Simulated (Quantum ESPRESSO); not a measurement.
# CaRhO3: parallel and opposed starts, part 2 of 3

Aim: find out which collinear order of CaRhO3 costs least.

Quantum ESPRESSO 7.5; PBE with U = 2 eV on Rh d (ortho-atomic projectors); plane waves with GBRV 1.5 PBE potentials, no spin-orbit coupling.

So far: Set-up; Run 1 (ferro ++).

### 3. Run 2, typed as antiferro +−

Input file pw.in:

```
&CONTROL
  calculation = 'scf'
  prefix = 'pwscf'
  outdir = './tmp'
  pseudo_dir = './pseudo'
  disk_io = 'nowf'
/
&SYSTEM
  ibrav = 0
  celldm(1) = 8
  nat = 10
  ntyp = 4
  ecutwfc = 40
  ecutrho = 280
  nbnd = 57
  occupations = 'smearing'
  smearing = 'fd'
  degauss = 0.00367493
  nspin = 2
  starting_magnetization(1) = 0
  starting_magnetization(2) = 0.0667
  starting_magnetization(3) = -0.0667
  starting_magnetization(4) = 0
/
&ELECTRONS
  conv_thr = 2d-08
  electron_maxstep = 150
  mixing_beta = 0.3
/
ATOMIC_SPECIES
Ca     40.0780 ca_pbe_v1.uspp.F.UPF
Rh1   102.9055 rh_pbe_v1.4.uspp.F.UPF
Rh2   102.9055 rh_pbe_v1.4.uspp.F.UPF
O      15.9990 o_pbe_v1.2.uspp.F.UPF
CELL_PARAMETERS alat
   0.3676865892533   -1.1576842395426    0.0000000000000
   0.3676865892533    1.1576842395426    0.0000000000000
   0.0000000000000    0.0000000000000    1.7238048827838
ATOMIC_POSITIONS crystal
Ca      0.7498370300    0.2501629700    0.2500000000
Ca      0.2501629700    0.7498370300    0.7500000000
Rh1     0.0000000000    0.0000000000    0.5000000000
Rh2     0.0000000000    0.0000000000    0.0000000000
O       0.0755089500    0.9244910500    0.2500000000
O       0.9244910500    0.0755089500    0.7500000000
O       0.3734113300    0.6265886700    0.4478044100
O       0.6265886700    0.3734113300    0.5521955900
O       0.3734113300    0.6265886700    0.0521955900
O       0.6265886700    0.3734113300    0.9478044100
K_POINTS automatic
8 8 4 0 0 0
HUBBARD {ortho-atomic}
U Rh1-4d 2.0000
U Rh2-4d 2.0000
```

Launch:

```console
$ OMP_NUM_THREADS=1 mpirun -n 4 pw.x -nk 4 -in pw.in > pw.out
```

The program printed:

```text
[banner, memory and clock lines left out]
Program PWSCF v.7.5 starts

     Message from routine setup:
     using ibrav=0 with symmetry is DISCOURAGED, use correct ibrav instead

     bravais-lattice index     =            0
     lattice parameter (alat)  =       8.0000  a.u.
     unit-cell volume          =     751.3737 (a.u.)^3
     number of atoms/cell      =           10
     number of atomic types    =            4
     number of electrons       =        86.00
     number of Kohn-Sham states=           57
     kinetic-energy cutoff     =      40.0000  Ry
     charge density cutoff     =     280.0000  Ry
     scf convergence threshold =      2.0E-08
     mixing beta               =       0.3000
     number of iterations used =            8  plain     mixing
     Exchange-correlation= SLA  PW   PBE  PBE
                           (   1   4   3   4   0   0   0)
     Hubbard projectors: ortho-atomic
     Hubbard parameters of DFT+U (Dudarev formulation) in eV:
     U(Rh1-4d) =  2.0000
     U(Rh2-4d) =  2.0000

     Internal variables: lda_plus_u =T, lda_plus_u_kind = 0

     Internal variables: orbital_resolved =F, hub_pot_fix =F, apply_U = F

     celldm(1)=   8.000000  celldm(2)=   0.000000  celldm(3)=   0.000000
     celldm(4)=   0.000000  celldm(5)=   0.000000  celldm(6)=   0.000000

     crystal axes: (cart. coord. in units of alat)
               a(1) = (   0.367687  -1.157684   0.000000 )
               a(2) = (   0.367687   1.157684   0.000000 )
               a(3) = (   0.000000   0.000000   1.723805 )

     reciprocal axes: (cart. coord. in units 2 pi/alat)
               b(1) = (  1.359854 -0.431897  0.000000 )
               b(2) = (  1.359854  0.431897 -0.000000 )
               b(3) = ( -0.000000  0.000000  0.580112 )

     PseudoPot. # 1 for Ca read from file:
     ca_pbe_v1.uspp.F.UPF
     Pseudo is Ultrasoft + core correction, Zval = 10.0

     PseudoPot. # 2 for Rh read from file:
     rh_pbe_v1.4.uspp.F.UPF
     Pseudo is Ultrasoft + core correction, Zval = 15.0

     PseudoPot. # 3 for Rh read from file:
     rh_pbe_v1.4.uspp.F.UPF
     Pseudo is Ultrasoft + core correction, Zval = 15.0

     PseudoPot. # 4 for O  read from file:
     o_pbe_v1.2.uspp.F.UPF
     Pseudo is Ultrasoft + core correction, Zval =  6.0

     atomic species   valence    mass     pseudopotential
     Ca               10.00    40.07800     Ca( 1.00)
     Rh1              15.00   102.90550     Rh( 1.00)
     Rh2              15.00   102.90550     Rh( 1.00)
     O                 6.00    15.99900     O ( 1.00)

     Starting magnetic structure
     atomic species   magnetization
     Ca              0.000
     Rh1             0.067
     Rh2            -0.067
     O               0.000

      4 Sym. Ops., with inversion, found

   Cartesian axes

     site n.     atom                  positions (alat units)
         1        Ca     tau(   1) = (   0.3676866  -0.5784648   0.4309512  )
         2        Ca     tau(   2) = (   0.3676866   0.5784648   1.2928537  )
         3        Rh1    tau(   3) = (   0.0000000   0.0000000   0.8619024  )
         4        Rh2    tau(   4) = (   0.0000000   0.0000000   0.0000000  )
         5        O      tau(   5) = (   0.3676866   0.9828532   0.4309512  )
         6        O      tau(   6) = (   0.3676866  -0.9828532   1.2928537  )
         7        O      tau(   7) = (   0.3676866   0.2930994   0.7719274  )
         8        O      tau(   8) = (   0.3676866  -0.2930994   0.9518775  )
         9        O      tau(   9) = (   0.3676866   0.2930994   0.0899750  )
        10        O      tau(  10) = (   0.3676866  -0.2930994   1.6338299  )

     number of k points=    78  Fermi-Dirac smearing, width (Ry)=  0.0037
                       cart. coord. in units 2pi/alat
        k(    1) = (   0.0000000   0.0000000   0.0000000), wk =   0.0039062
        k(    2) = (   0.0000000   0.0000000   0.1450280), wk =   0.0078125
        k(    3) = (   0.0000000   0.0000000  -0.2900560), wk =   0.0039062
        k(    4) = (   0.1699817   0.0539871   0.0000000), wk =   0.0156250
        k(    5) = (   0.1699817   0.0539871   0.1450280), wk =   0.0156250
        [... 73 further k-points ...]

     Dense  grid:    59387 G-vectors     FFT dimensions: (  54,  54,  75)

     Smooth grid:    25645 G-vectors     FFT dimensions: (  40,  40,  60)

     Check: negative core charge=   -0.000002
     Generating pointlists ...
     new r_m :   0.2252 (alat units)  1.8018 (a.u.) for type    1
     new r_m :   0.1918 (alat units)  1.5347 (a.u.) for type    2
     new r_m :   0.1918 (alat units)  1.5347 (a.u.) for type    3
     new r_m :   0.1918 (alat units)  1.5347 (a.u.) for type    4

     Initial potential from superposition of free atoms

     starting charge      84.9889, renormalised to      86.0000

     negative rho (up, down):  5.490E-02 5.516E-02

     STARTING HUBBARD OCCUPATIONS:

     =================== HUBBARD OCCUPATIONS ===================
     ------------------------ ATOM    3 ------------------------
     Tr[ns(  3)] (up, down, total) =   5.00000  2.50000  7.50000
     Atomic magnetic moment for atom   3 =   2.50000
     [... lines left out ...]
     ------------------------ ATOM    4 ------------------------
     Tr[ns(  4)] (up, down, total) =   2.50000  5.00000  7.50000
     Atomic magnetic moment for atom   4 =  -2.50000
     [... lines left out ...]
     Number of occupied Hubbard levels =   15.0000

     Atomic wfc used for Hubbard projectors are orthogonalized

     Starting wfcs are   68 randomized atomic wfcs

     Self-consistent Calculation

     iteration #  1     ecut=    40.00 Ry     beta= 0.30
     Davidson diagonalization with overlap
     ethr =  1.00E-02,  avg # of iterations =  2.0

     =================== HUBBARD OCCUPATIONS ===================
     ------------------------ ATOM    3 ------------------------
     Tr[ns(  3)] (up, down, total) =   3.53719  2.53486  6.07205
     Atomic magnetic moment for atom   3 =   1.00232
     [... lines left out ...]
     ------------------------ ATOM    4 ------------------------
     Tr[ns(  4)] (up, down, total) =   2.53495  3.53717  6.07212
     Atomic magnetic moment for atom   4 =  -1.00223
     [... lines left out ...]
     Number of occupied Hubbard levels =   12.1442

     negative rho (up, down):  5.752E-02 5.756E-02

     total energy              =    -685.15272248 Ry
     estimated scf accuracy    <       4.32137057 Ry

     total magnetization       =     0.00 Bohr mag/cell
     absolute magnetization    =     2.20 Bohr mag/cell

     iteration #  2     ecut=    40.00 Ry     beta= 0.30
     Davidson diagonalization with overlap
     ethr =  5.02E-03,  avg # of iterations =  2.0

     negative rho (up, down):  5.781E-02 5.776E-02

     total energy              =    -686.03260124 Ry
     estimated scf accuracy    <       0.91446586 Ry

     total magnetization       =    -0.00 Bohr mag/cell
     absolute magnetization    =     1.32 Bohr mag/cell

     [... further iterations left out ...]

     iteration # 16     ecut=    40.00 Ry     beta= 0.30
     Davidson diagonalization with overlap
     ethr =  7.24E-11,  avg # of iterations =  2.0

     negative rho (up, down):  6.057E-02 6.039E-02

     total energy              =    -686.19516110 Ry
     estimated scf accuracy    <       0.00000003 Ry

     total magnetization       =    -0.00 Bohr mag/cell
     absolute magnetization    =     1.50 Bohr mag/cell

     iteration # 17     ecut=    40.00 Ry     beta= 0.30
     Davidson diagonalization with overlap
     ethr =  3.16E-11,  avg # of iterations =  2.0

     negative rho (up, down):  6.057E-02 6.039E-02

     Magnetic moment per site  (integrated on atomic sphere of radius R)
     atom   1 (R=0.225)  charge=  7.5746  magn= -0.0000
     atom   2 (R=0.225)  charge=  7.5746  magn= -0.0000
     atom   3 (R=0.192)  charge= 10.5084  magn=  0.4149
     atom   4 (R=0.192)  charge= 10.5102  magn= -0.4149
     atom   5 (R=0.192)  charge=  5.4203  magn=  0.0000
     atom   6 (R=0.192)  charge=  5.4203  magn=  0.0000
     atom   7 (R=0.192)  charge=  5.3842  magn=  0.0781
     atom   8 (R=0.192)  charge=  5.3842  magn=  0.0781
     atom   9 (R=0.192)  charge=  5.3843  magn= -0.0782
     atom  10 (R=0.192)  charge=  5.3843  magn= -0.0782

     End of self-consistent calculation

     =================== HUBBARD OCCUPATIONS ===================
     ------------------------ ATOM    3 ------------------------
     Tr[ns(  3)] (up, down, total) =   3.90407  3.40588  7.30995
     Atomic magnetic moment for atom   3 =   0.49819
     [... lines left out ...]
     ------------------------ ATOM    4 ------------------------
     Tr[ns(  4)] (up, down, total) =   3.40578  3.90405  7.30983
     Atomic magnetic moment for atom   4 =  -0.49827
     [... lines left out ...]
     Number of occupied Hubbard levels =   14.6198

     Number of k-points >= 100: set verbosity='high' to print the bands.

     the Fermi energy is    11.2428 ev

!    total energy              =    -686.19516112 Ry
     estimated scf accuracy    <       0.00000002 Ry
     smearing contrib. (-TS)   =      -0.00216709 Ry
     internal energy E=F+TS    =    -686.19299403 Ry

     The total energy is F=E-TS. E is the sum of the following terms:
     one-electron contribution =    -182.70914574 Ry
     hartree contribution      =     146.39976500 Ry
     xc contribution           =    -127.63660510 Ry
     ewald contribution        =    -522.45346145 Ry
     Hubbard energy            =       0.20645327 Ry

     total magnetization       =    -0.00 Bohr mag/cell
     absolute magnetization    =     1.50 Bohr mag/cell

     convergence has been achieved in  17 iterations
```

Run time: 2.2 min. Hardware: 4 MPI ranks of AMD EPYC 9R45, shared host; peak memory 1.3 GiB.

Spin moment in the atom's sphere by atom:

| atom | spin moment in the atom's sphere (μB) |
| --- | --- |
| Ca1 | 0.000 |
| Ca2 | 0.000 |
| Rh3 | 0.415 |
| Rh4 | -0.415 |
| O5 | 0.000 |
| O6 | 0.000 |
| O7 | 0.078 |
| O8 | 0.078 |
| O9 | -0.078 |
| O10 | -0.078 |

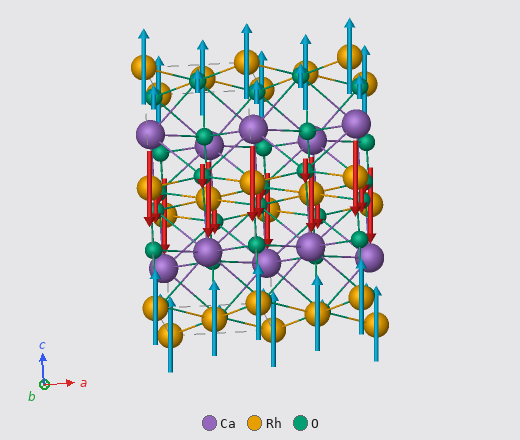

Spin moment in the atom's sphere as arrows, the longest 0.415 μB. Up and down stand for the sign. Arrows give size and sign along the axis of quantisation, drawn up and down the page. Each arrow also spans its atom, so small moments look longer than they are. The two directions have two colours. 2×1×1 conventional cells are drawn. Some periodic images of atoms are drawn too.

Numbers from this step:

```
smearing term TS       : 0.02948 eV
magnetization          : 0 μB
absolute magnetization : 1.499 μB
final state            : antiferromagnetic
```

### 4. Run 3, typed as no spin polarisation

pw.in: that of step 3 with these lines changed.

```diff
@@ -11,3 +11,3 @@
   nat = 10
-  ntyp = 4
+  ntyp = 3
   ecutwfc = 40
@@ -18,7 +18,2 @@
   degauss = 0.00367493
-  nspin = 2
-  starting_magnetization(1) = 0
-  starting_magnetization(2) = 0.0667
-  starting_magnetization(3) = -0.0667
-  starting_magnetization(4) = 0
 /
@@ -31,4 +26,3 @@
 Ca     40.0780 ca_pbe_v1.uspp.F.UPF
-Rh1   102.9055 rh_pbe_v1.4.uspp.F.UPF
-Rh2   102.9055 rh_pbe_v1.4.uspp.F.UPF
+Rh    102.9055 rh_pbe_v1.4.uspp.F.UPF
 O      15.9990 o_pbe_v1.2.uspp.F.UPF
@@ -41,4 +35,4 @@
 Ca      0.2501629700    0.7498370300    0.7500000000
-Rh1     0.0000000000    0.0000000000    0.5000000000
-Rh2     0.0000000000    0.0000000000    0.0000000000
+Rh      0.0000000000    0.0000000000    0.5000000000
+Rh      0.0000000000    0.0000000000    0.0000000000
 O       0.0755089500    0.9244910500    0.2500000000
@@ -52,3 +46,2 @@
 HUBBARD {ortho-atomic}
-U Rh1-4d 2.0000
-U Rh2-4d 2.0000
+U Rh-4d 2.0000
```

The program printed:

```text
     [... lines left out ...]
Program PWSCF v.7.5 starts
     [... lines left out ...]
     number of atoms/cell      =           10
     [... lines left out ...]
     number of electrons       =        86.00
     number of Kohn-Sham states=           57
     kinetic-energy cutoff     =      40.0000  Ry
     charge density cutoff     =     280.0000  Ry
     scf convergence threshold =      2.0E-08
     [... lines left out ...]
      8 Sym. Ops., with inversion, found ( 4 have fractional translation)
     [... lines left out ...]
     number of k points=    63  Fermi-Dirac smearing, width (Ry)=  0.0037
     [... lines left out ...]
     iteration # 13     ecut=    40.00 Ry     beta= 0.30
     [... lines left out ...]
     Tr[ns(  3)] =   7.33954
     [... lines left out ...]
     Tr[ns(  4)] =   7.33954
     [... lines left out ...]
     the Fermi energy is    11.1478 ev
!    total energy              =    -686.18725248 Ry
     estimated scf accuracy    <          8.3E-09 Ry
     smearing contrib. (-TS)   =      -0.00579168 Ry
     [... lines left out ...]
     convergence has been achieved in  13 iterations
```

Elapsed: 44 s, on 4 MPI ranks; peak memory 0.86 GiB.

This step gave:

| Item | Value |
| --- | --- |
| smearing term TS | 0.07880 eV |
| final state | non-magnetic (no spin polarisation) |

[end of part 2 of 3]

[Logs and program files are shortened in this print: banners, set-up blocks, solver, clock and traceback lines can be left out without a mark of their own.]

[Logs are printed without paths, hosts, clocks, repeated set-up lines and the standing remarks that a program may print on its own settings, such as how far it seeks lower states.]

[Hosts, paths, dates, database ids (printed as entryN), source tags and the programs' standing remarks are cut or masked in the printed files.]

[Where a cell is said to come from a database of computed structures, the database is the Materials Project.]
